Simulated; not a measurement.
# In₂Bi: density of states by element and shell

In₂Bi in the hexagonal space group P6₃/mmc, a = 5.476 Å and c = 6.540 Å. Calculated with the LDA functional (a plane-wave cutoff of 420 eV and 6 × 6 × 6 k-points); the density of states was taken on 12 × 12 × 8 k-points. Zero is the Fermi level.

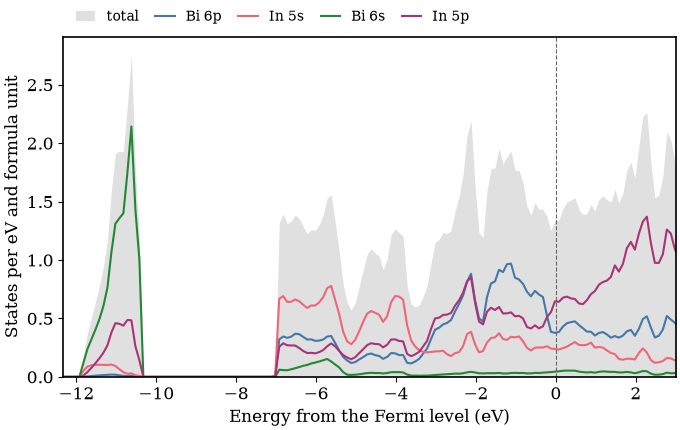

At the Fermi level the density of states is 1.3 states per eV and formula unit, a mix of In 5p (45 %), Bi 6p (31 %) and In 5s (18 %). From the Fermi level filled states run without a break down to −6.9 eV; the lowest 1 eV of this range is a mix of In 5s (49 %), Bi 6p (26 %) and In 5p (19 %). The tallest filled peak in the plot stands near −10.6 eV and is mainly Bi 6s (78 %) with In 5p (18 %).

Spin–orbit coupling is left out. It splits the 6p states of Bi by over 1 eV, so the real states there look different.

The run (SCF, states at listed k-points, bands and DOS, LDA, In2Bi, 6 atoms, k-mesh 6×6×6, cutoff 420 eV, dense mesh 12×12×8) took 22 s on 4 threads of Arm Neoverse V1, shared host.
